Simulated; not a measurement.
Single-point calculation, with input and output: SrEuS2 (part 1 of 5)

SrEuS2 (R-3m, 4 atoms in the cell), computed with DFT PBEsol+U, spin-orbit coupling, plane waves, PAW, Ueff = 5 eV on Eu atom 1 f.

The structure derives from a Materials Project entry. It belongs to a series of runs on one base structure; here: from atoms, default search. Figures and captions count atoms from 1; the log counts them from 0 in places.

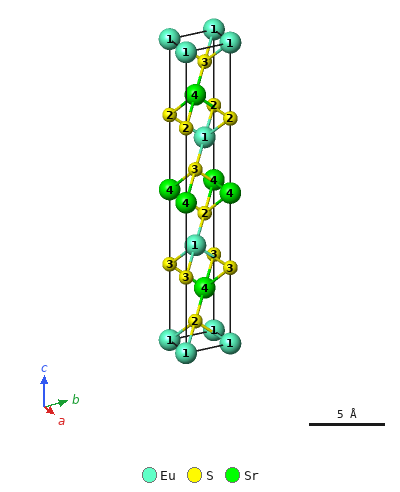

*The input geometry (ball-and-stick view of the cell 3 times as large as that of the calculation, set on its symmetry axes, seen slightly off an axis; atoms are numbered from 1 in the order of the input). An atom can appear more than once, as a periodic image.*

Input file:
```yaml
crystal:
  lattice:
    - [2.11249198, 1.21964781, 6.90678934]
    - [-2.11249198, 1.21964781, 6.90678934]
    - [0.0, -2.43929563, 6.90678934]
  atoms:
    - { symbol: Eu, position: [0.0, 0.0, 0.0], spin: 7.0, spin_axis: [0.0, 0.0, 1.0] }
    - { symbol: S, position: [0.74804566, 0.74804566, 0.74804566] }
    - { symbol: S, position: [0.25195434, 0.25195434, 0.25195434] }
    - { symbol: Sr, position: [0.5, 0.5, 0.5] }
basis:
  ecutwfc: 420
  ecutrho_ratio: 4
kpoints:
  mp_grid: { grid: [5, 5, 5] }
hamiltonian:
  xc: pbesol
  hubbard: { sites: [{ site: 0, l: f, u_eff: 5.0 }], double_counting: amf }
scf:
  occupations: { method: gaussian, width: 0.05 }
output:
  forces: true
  stress: true
  eigenvalues: true
  populations: true
  hubbard: { sites: [{ site: 0, l: f }] }
  write_density: true
  write_potential: true
  elf: true
  volumetric_format: npy
magnetization:
  noncollinear: true
  spin_orbit: true
```

Machine: 4 threads of Intel Xeon (Sapphire Rapids), 16 GiB of memory available, shared host.

Command:
```bash
dft run input.yaml --threads 4 --pin off --max-ram 6144MiB --backend cpu --events-out ev --progress --plain --runs-dir out
```

What the program printed:
```
Warning: output.stress: scf.convergence.dr2_threshold = 1e-7 eV (the SCF's general default) is looser than the 4e-10 eV advised for a printed stress (1e-10 eV for each atom of the cell: 4). What an SCF threshold leaves in a stress goes as its square root, and in the free energy as the threshold itself, and one threshold admits the most on a small cell: of the crystals measured, under no hybrid functional and no lock of the moments, on runs that ended without the residual-converged pass, on stresses that held no estimate of that error, the worst erred by over 100 MPa in a component at 1e-7 eV an atom and by under 5 at 1e-10. Set scf.convergence.dr2_threshold to 4e-10 eV or tighter. The threshold is an SCF's pass mark: one that does not reach it within its budget of iterations ends unconverged, or closes short of it on a stop that the run arms, and scf.convergence.dr2_threshold's page says what that costs each kind of run
basis.fft_grid_basis auto: the FFT boxes are laid along the combinations [[1, -1, 0], [0, 1, 0], [0, -1, 1]] of the cell's own vectors, 4.225, 7.325 and 4.225 Å long. The dense box has 30×50×30 points. Along the cell's own vectors, as sized, it would have 50×50×50, 2.78 times as many. Of the 6 symmetry operations that the crystal satisfies within crystal.symmetry.tolerance (time reversal apart; of a slab, those that keep its plane) the dense box along the cell's own vectors carries 6, and the one as laid loses 4 of those. basis.fft_grid_basis: typed keeps the cell's own vectors: state it where this run's energies or levels are differenced outside the engine with another run's, or held beside a run that keeps those vectors. Those combinations have planes normal to reciprocal vector 3, as the cell's own vectors have. Each planar average written beside output.write_density, output.write_potential has a row for each plane of the box: 30. The volumetric files lie along those combinations, not along the cell's own vectors: a cube or XSF file states them, and fields.json those of NumPy files.
Eu: projections on atomic orbitals take those of the free atom [Kr 4d10] 4f7 5s2 5p6 5d0 6s2, of charge +0.00 (hamiltonian.pseudopotentials.projection_atoms); the dataset's partial waves leave at most 9.9e-4 of an orbital's norm unspanned inside its sphere
S: projections on atomic orbitals take those of the free atom [Ne] 3s2 3p4, of charge +0.00 (hamiltonian.pseudopotentials.projection_atoms); the dataset's partial waves leave at most 1.5e-11 of an orbital's norm unspanned inside its sphere
Sr: projections on atomic orbitals take those of the free atom [Ar 3d10] 4s2 4p6 5s2, of charge +0.00 (hamiltonian.pseudopotentials.projection_atoms); the dataset's partial waves leave at most 1.1e-8 of an orbital's norm unspanned inside its sphere
band count auto-derived: 54, from the close of a first SCF at 48 (N_el = 39.0; filled up to band 39; 48 by the electrons, moments and atoms)
Engine: dft, x86_64-unknown-linux-gnu
Pseudopotentials: kind: paw_fr
Pseudopotential: Eu, paw_fr, valence charge 17, recommended cutoff 420 eV (normal), Eu.paw#standard-fr
Pseudopotential: S, paw_fr, valence charge 6, recommended cutoff 420 eV (normal), S.paw#standard-fr
Pseudopotential: Sr, paw_fr, valence charge 10, recommended cutoff 420 eV (normal), Sr.paw#standard-fr
Functional definition: PBEsol
  exchange = pbesol_x
  correlation = pbesol_c
Crystal: 4 atoms, lattice volume = 106.772 Å³
Basis set: ecut = 420 eV, 2093 PW (Γ), FFT grids on a1−a2, a2, −a2+a3, exchange–correlation on 60×100×60 points (8 copies of the dense FFT grid, shifted against one another)
Bands: 48, of which v1, the nominal top of the filled ones, is band 39 counted from 1 (38 counted from 0)
Symmetry: 6 space group operations + 6 with time reversal
Magnetic group: BNS 166.101 (UNI 1331), of the structure as read, at distance tolerance 4.7e-5 Å
k-points: 19 of 125 (time reversal used)
Projection manifold: j_resolved (fully-relativistic pseudo-atomic orbitals)
Non-local potential: Eu, projectors of the file, l = 0: 3, l = 1: 4, l = 2: 4, l = 3: 6
Non-local potential: S, projectors of the file, l = 0: 2, l = 1: 4, l = 2: 4
Non-local potential: Sr, projectors of the file, l = 0: 3, l = 1: 4, l = 2: 4
PAW form: soft (Blöchl's): semilocal exchange-correlation on the pseudo side does not see the compensation charge
PAW frozen core: Eu, regenerated for the run's functional, and the local potential with it (the file was generated under x = pbe(κ = 0.804, μ = 0.2195149727645171), c = pbe(β = 0.06672455060314922))
PAW frozen core: S, regenerated for the run's functional, and the local potential with it (the file was generated under x = pbe(κ = 0.804, μ = 0.2195149727645171), c = pbe(β = 0.06672455060314922))
PAW frozen core: Sr, regenerated for the run's functional, and the local potential with it (the file was generated under x = pbe(κ = 0.804, μ = 0.2195149727645171), c = pbe(β = 0.06672455060314922))
PAW one-centre angular grid: Eu, 590 points (default); XC on 64 Gauss nodes
PAW one-centre angular grid: S, 110 points (default); XC on 64 Gauss nodes
PAW one-centre angular grid: Sr, 110 points (default); XC on 64 Gauss nodes
Initial density: superposition of atomic densities (chi_scale 0.1, normalization cell, long waves kept (reshape's long-wave potential 0.13 eV rms))
Starting moments: Σ|m| = 7 μB on 1 of 4 sites
Initial wavefunctions: pseudopotential atomic-orbital guess
Functional: x = pbesol(κ = 0.804, μ = 0.12345679012345678), c = pbesol(β = 0.046)
```

Cost: the run behind this (4 atoms in its input) took 2.6 min (wall time) on 4 threads of Intel Xeon Platinum 8488C (Sapphire Rapids). The machine was shared with other jobs. The program was a development build.
